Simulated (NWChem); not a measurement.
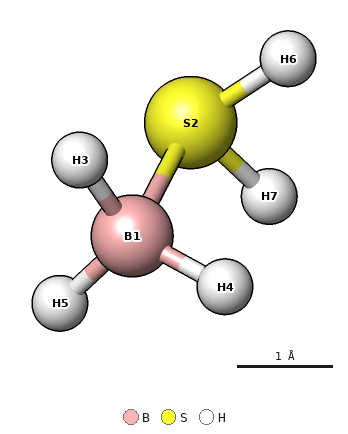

The input geometry (ball-and-stick view, seen at a tilt; atoms are numbered from 1 in the order of the input).

# BH$_{5}$S: polarizability calculation (part 1 of 4)

The run: polarizability calculation of BH$_{5}$S, SMILES [BH3-][SH2+]. Method and program: PBE0/6-31G**, RKS, SMD solvent hexane (NWChem 7.3.0).

The geometry comes from this level: PBE0-D4/def2-TZVP.

The input:
```
start bh5s
title "BH5S polarizability"
memory stack 880 mb heap 220 mb global 1100 mb

geometry noautosym nocenter noautoz
 load bh5s.xyz
end

basis "ao basis"
 B library 6-31G**
 S library 6-31G**
 H library 6-31G**
end

cosmo
 do_cosmo_smd true
 solvent hexane
end

dft
 xc pbe0
 grid xfine
 convergence energy 1e-05
 direct
end

property
 response 1 0.0428
end

task dft property
```

File bh5s.xyz:
```
7
BH5S polarizability
B     -0.525600    -0.461500    -0.504300
S      0.568600     0.977600     0.290900
H     -1.623200     0.036400    -0.431500
H     -0.344400    -1.447600     0.159700
H     -0.075400    -0.482100    -1.624500
H      0.286000     0.903800     1.604900
H      1.775400     0.405500     0.458900
```

Launch command:
```bash
nwchem bh5s.nw > bh5s.out
```

Log:
```
Northwest Computational Chemistry Package (NWChem) 7.3.0
             --------------------------------------------------------

           Job information
           ---------------

    nwchem branch   = 7.3.0
    use scalapack   = T
    input           = bh5s.nw
    prefix          = bh5s.
    data base       = ./bh5s.db
    status          = startup
    nproc           =        1

           Memory information
           ------------------

    heap     =     28835834 doubles =      220.0 Mbytes
    stack    =    115343359 doubles =      880.0 Mbytes
    global   =    144179200 doubles =     1100.0 Mbytes (distinct from heap & stack)
    total    =    288358393 doubles =     2200.0 Mbytes
    verify   = yes
    hardfail = no

           Directory information
           ---------------------

  0 permanent = .
  0 scratch   = .

                                NWChem Input Module
                                -------------------

                                BH5S polarizability
                                -------------------

 Scaling coordinates for geometry "geometry" by  1.889725989
 (inverse scale =  0.529177249)

                             Geometry "geometry" -> ""
                             -------------------------

 Output coordinates in angstroms (scale by  1.889725989 to convert to a.u.)

  No.       Tag          Charge          X              Y              Z
 ---- ---------------- ---------- -------------- -------------- --------------
    1 B                    5.0000    -0.52560000    -0.46150000    -0.50430000
    2 S                   16.0000     0.56860000     0.97760000     0.29090000
    3 H                    1.0000    -1.62320000     0.03640000    -0.43150000
    4 H                    1.0000    -0.34440000    -1.44760000     0.15970000
    5 H                    1.0000    -0.07540000    -0.48210000    -1.62450000
    6 H                    1.0000     0.28600000     0.90380000     1.60490000
    7 H                    1.0000     1.77540000     0.40550000     0.45890000

      Atomic Mass
      -----------

      B                 11.009310
      S                 31.972070
      H                  1.007825

 Effective nuclear repulsion energy (a.u.)      54.7452193269

            Nuclear Dipole moment (a.u.)
            ----------------------------
        X                 Y               Z
 ---------------- ---------------- ----------------
    12.2605422139    24.0941953270     4.3471256641

            XYZ format geometry
            -------------------
     7
 geometry
 B                    -0.52560000    -0.46150000    -0.50430000
 S                     0.56860000     0.97760000     0.29090000
 H                    -1.62320000     0.03640000    -0.43150000
 H                    -0.34440000    -1.44760000     0.15970000
 H                    -0.07540000    -0.48210000    -1.62450000
 H                     0.28600000     0.90380000     1.60490000
 H                     1.77540000     0.40550000     0.45890000

 ==============================================================================
                                internuclear distances
 ------------------------------------------------------------------------------
       center one      |      center two      | atomic units |  angstroms
 ------------------------------------------------------------------------------
    2 S                |   1 B                |     3.73221  |     1.97500
    3 H                |   1 B                |     2.28175  |     1.20745
    4 H                |   1 B                |     2.27249  |     1.20255
    5 H                |   1 B                |     2.28176  |     1.20746
    6 H                |   2 S                |     2.54370  |     1.34607
    7 H                |   2 S                |     2.54369  |     1.34606
 ------------------------------------------------------------------------------
                         number of included internuclear distances:          6
 ==============================================================================

 ==============================================================================
                                 internuclear angles
 ------------------------------------------------------------------------------
        center 1       |       center 2       |       center 3       |  degrees
 ------------------------------------------------------------------------------
    2 S                |   1 B                |   3 H                |   100.30
    2 S                |   1 B                |   4 H                |   106.96
    2 S                |   1 B                |   5 H                |   100.33
    3 H                |   1 B                |   4 H                |   116.22
    3 H                |   1 B                |   5 H                |   113.70
    4 H                |   1 B                |   5 H                |   116.24
    1 B                |   2 S                |   6 H                |   103.70
    1 B                |   2 S                |   7 H                |   103.73
    6 H                |   2 S                |   7 H                |    92.47
 ------------------------------------------------------------------------------
                            number of included internuclear angles:          9
 ==============================================================================

                      Basis "ao basis" -> "" (cartesian)
                      -----
  [basis functions not shown]

 Summary of "ao basis" -> "" (cartesian)
 ------------------------------------------------------------------------------
       Tag                 Description            Shells   Functions and Types
 ---------------- ------------------------------  ------  ---------------------
 B                          6-31G**                  6       15   3s2p1d
 S                          6-31G**                  8       19   4s3p1d
 H                          6-31G**                  3        5   2s1p

                              NWChem Property Module
                              ----------------------

                                BH5S polarizability

                                 NWChem DFT Module
                                 -----------------

                                BH5S polarizability

 Summary of "ao basis" -> "ao basis" (cartesian)
 ------------------------------------------------------------------------------
       Tag                 Description            Shells   Functions and Types
 ---------------- ------------------------------  ------  ---------------------
 B                          6-31G**                  6       15   3s2p1d
 S                          6-31G**                  8       19   4s3p1d
 H                          6-31G**                  3        5   2s1p

 in cosmo_initialize ...
 calling solv_data for solv:hexane

 solvent parameters
 solvname_short: hexane
 solvname_long:  n-hexane
 dielec:        1.8819
 dielecinf:     1.8903
 nonaqueous SMD model solvent descriptors
 dielec:        1.8819
 sola:          0.0000
 solb:          0.0000
 solc:          0.0000
 solg:         25.7500
 solh:          0.0000
 soln:          1.3749

          ---------------
          -cosmo- solvent
          ---------------
 Cosmo: York-Karplus, doi: 10.1021/jp992097l
 dielectric constant -eps-     =   1.88
 screen = (eps-1)/(eps    )    =   0.46862
 surface charge correction     = lagrangian

   van der Waals surface
 --------------------------

 ---------- ATOMIC COORDINATES (A.U.) ------------ VDWR(ANG.) --
     1   -0.99323998   -0.87210854   -0.95298882     1.920
     2    1.07449820    1.84739613    0.54972129     2.490
     3   -3.06740322    0.06878603   -0.81541676     1.200
     4   -0.65082163   -2.73556734    0.30178924     1.200
     5   -0.14248534   -0.91103690   -3.06985987     1.200
     6    0.54046163    1.70793435    3.03282124     1.200
     7    3.35501952    0.76628389    0.86719526     1.200
 number of segments per atom =        128
 number of   points per atom =        128
 atom (   nspa,  nppa )
 ----------------------
    1 (     48,     0 )       0
    2 (    105,     0 )       0
    3 (     51,     0 )       0
    4 (     54,     0 )       0
    5 (     50,     0 )       0
    6 (     20,     0 )       0
    7 (     19,     0 )       0
 number of -cosmo- surface points =      347
 molecular surface =     96.532 angstrom**2
 molecular volume  =     82.718 angstrom**3
 -lineq- algorithm             =   0
 -bem- low  level              =   3
 -bem- from -octahedral-
 gaussian surface charge width =   4.50000
 degree of switching           =   1.00000
 switching function tolerance  =   0.00010
 atomic radii =
 --------------
    1  5.000  1.920
    2 16.000  2.490
    3  1.000  1.200
    4  1.000  1.200
    5  1.000  1.200
    6  1.000  1.200
    7  1.000  1.200
 ...... end of -cosmo- initialization ......

 nat:                     7
 ixmem:                  2814
 calling mnsol_interface()
 G(SMD-CDS) energy (kcal/mol)  =    -0.130
 SMD-CDS SASA (angstrom**2)    =   109.007

  Caching 1-el integrals

            General Information
            -------------------
          SCF calculation type: DFT
          Wavefunction type:  closed shell.
          No. of atoms     :     7
          No. of electrons :    26
           Alpha electrons :    13
            Beta electrons :    13
          Charge           :     0
          Spin multiplicity:     1
          Use of symmetry is: off; symmetry adaption is: off
          Maximum number of iterations:  50
          This is a Direct SCF calculation.
          AO basis - number of functions:    59
                     number of shells:    29
          Convergence on energy requested:  1.00D-05
          Convergence on density requested:  1.00D-05
          Convergence on gradient requested:  5.00D-04

              XC Information
              --------------
                         PBE0 Method XC Functional
                     Hartree-Fock (Exact) Exchange  0.250
          PerdewBurkeErnzerhof Exchange Functional  0.750
            Perdew 1991 LDA Correlation Functional  1.000 local
           PerdewBurkeErnz. Correlation Functional  1.000 non-local

             Grid Information
             ----------------
          Grid used for XC integration:  xfine
          Radial quadrature: Mura-Knowles
          Angular quadrature: Lebedev.
          Tag              B.-S. Rad. Rad. Pts. Rad. Cut. Ang. Pts.
          ---              ---------- --------- --------- ---------
          B                   0.85      100           8.0      1454
          S                   1.00      125           8.0      1454
          H                   0.35      100          10.0      1202
          Grid pruning is: on
          Number of quadrature shells:   725
          Spatial weights used:  Erf1

          Convergence Information
          -----------------------
          Convergence aids based upon iterative change in
          total energy or number of iterations.
          Levelshifting, if invoked, occurs when the
          HOMO/LUMO gap drops below (HL_TOL):  1.00D-02
          DIIS, if invoked, will attempt to extrapolate
          using up to (NFOCK): 10 stored Fock matrices.

                    Damping( 0%)  Levelshifting(0.5)       DIIS
                  --------------- ------------------- ---------------
          dE  on:    start            ASAP                start
          dE off:    2 iters         50 iters            50 iters

      Screening Tolerance Information
      -------------------------------
          Density screening/tol_rho:  1.00D-10
          AO Gaussian exp screening on grid/accAOfunc:  12
          CD Gaussian exp screening on grid/accCDfunc:  20
          XC Gaussian exp screening on grid/accXCfunc:  20
          Schwarz screening/accCoul:  1.00D-08

      Superposition of Atomic Density Guess
      -------------------------------------

 Sum of atomic energies:        -424.47293214

      Non-variational initial energy
      ------------------------------

 Total energy =    -425.305492
 1-e energy   =    -692.769408
 2-e energy   =     212.718697
 HOMO         =      -0.346829
 LUMO         =       0.092664

   Time after variat. SCF:      0.2
   Time prior to 1st pass:      0.2

 Grid_pts file          = ./bh5s.gridpts.0
 Record size in doubles =  12289        No. of grid_pts per rec  =   3070
 Max. records in memory =    379        Max. recs in file   = *********

 Grid integrated density:      26.000000863278
 Requested integration accuracy:   0.10E-07

           Memory utilization after 1st SCF pass:
           Heap Space remaining (MW):        0.00                  62
          Stack Space remaining (MW):      115.34           115342852

   convergence    iter        energy       DeltaE   RMS-Dens  Diis-err    time
 ---------------- ----- ----------------- --------- --------- ---------  ------
     COSMO gas phase
 d= 0,ls=0.0,diis     1   -425.7740704929 -4.81D+02  1.35D-02  2.79D-01     1.9
 Grid integrated density:      26.000000818798
 Requested integration accuracy:   0.10E-07
 d= 0,ls=0.0,diis     2   -425.8039948625 -2.99D-02  6.27D-03  5.66D-02     3.3
 Grid integrated density:      26.000000395947
 Requested integration accuracy:   0.10E-07
 d= 0,ls=0.0,diis     3   -425.8131780044 -9.18D-03  1.49D-03  7.74D-03     4.7
 Grid integrated density:      26.000000395603
 Requested integration accuracy:   0.10E-07
 d= 0,ls=0.0,diis     4   -425.8143660972 -1.19D-03  2.84D-04  2.83D-04     6.1
 Grid integrated density:      26.000000395362
 Requested integration accuracy:   0.10E-07
 d= 0,ls=0.0,diis     5   -425.8144104484 -4.44D-05  5.20D-05  7.50D-06     7.6
 Grid integrated density:      26.000000395365
 Requested integration accuracy:   0.10E-07
  Resetting Diis
 d= 0,ls=0.0,diis     6   -425.8144116861 -1.24D-06  9.99D-06  1.27D-07     9.0
 Grid integrated density:      26.000000395371
 Requested integration accuracy:   0.10E-07
 d= 0,ls=0.0,diis     7   -425.8144117078 -2.17D-08  3.49D-06  1.18D-08    10.4
 Grid integrated density:      26.000000395366
 Requested integration accuracy:   0.10E-07

           Memory utilization after 1st SCF pass:
           Heap Space remaining (MW):        0.00                  62
          Stack Space remaining (MW):      115.34           115342852

   convergence    iter        energy       DeltaE   RMS-Dens  Diis-err    time
 ---------------- ----- ----------------- --------- --------- ---------  ------
     COSMO solvation phase
 d= 0,ls=0.0,diis     1   -425.8194684232 -5.06D-03  2.19D-03  1.16D-03    12.0
 Grid integrated density:      26.000000397760
 Requested integration accuracy:   0.10E-07
 d= 0,ls=0.0,diis     2   -425.8199044036 -4.36D-04  3.67D-04  3.46D-04    13.5
 Grid integrated density:      26.000000397247
 Requested integration accuracy:   0.10E-07
 d= 0,ls=0.0,diis     3   -425.8199610591 -5.67D-05  1.08D-04  2.87D-05    15.1
 Grid integrated density:      26.000000397346
 Requested integration accuracy:   0.10E-07
 d= 0,ls=0.0,diis     4   -425.8199654325 -4.37D-06  2.37D-05  2.01D-06    16.7
 Grid integrated density:      26.000000397354
 Requested integration accuracy:   0.10E-07
 d= 0,ls=0.0,diis     5   -425.8199657504 -3.18D-07  5.10D-06  7.37D-08    18.2

         Total DFT energy =     -425.819965750412
      One electron energy =     -693.892661098180
           Coulomb energy =      244.731260913040
    Exchange-Corr. energy =      -31.399222772531
 Nuclear repulsion energy =       54.745219326920

             COSMO energy =       -0.004562119662

 Numeric. integr. density =       26.000000397354

     Total iterative time =     18.0s

                                COSMO-SMD solvation results
                                ---------------------------

             internal energy in gas <Psi(g)|H|Psi(g)> =      -425.814411707780
         internal energy in solvent <Psi(s)|H|Psi(s)> =      -425.813861663109
                               delta internal energy  =         0.000550044671 (    0.35 kcal/mol)
   total free energy in solvent <Psi(s)|H+V/2|Psi(s)> =      -425.819758817988
 polarization energy contribution <Psi(s)|V/2|Psi(s)> =        -0.005897154879 (   -3.70 kcal/mol)
    total free energy in solvent including G(SMD-CDS) =      -425.819965750412
                       G(SMD-CDS) energy contribution =        -0.000206932424 (   -0.13 kcal/mol)
     1 M fixed-concentration free energy of solvation =        -0.005554042632 (   -3.49 kcal/mol)

                       DFT Final Molecular Orbital Analysis
                       ------------------------------------

 Vector    1  Occ=2.000000D+00  E=-8.910451D+01
              MO Center=  5.7D-01,  9.8D-01,  2.9D-01, r^2= 3.6D-03
   Bfn.  Coefficient  Atom+Function         Bfn.  Coefficient  Atom+Function
  ----- ------------  ---------------      ----- ------------  ---------------
    16      0.996130  2 S  s
```

The NWChem run behind this (7 atoms in its input) took 77 s (wall time) on one thread of Intel Xeon Platinum 8488C (Sapphire Rapids). The host was shared with other jobs, which can slow a run.
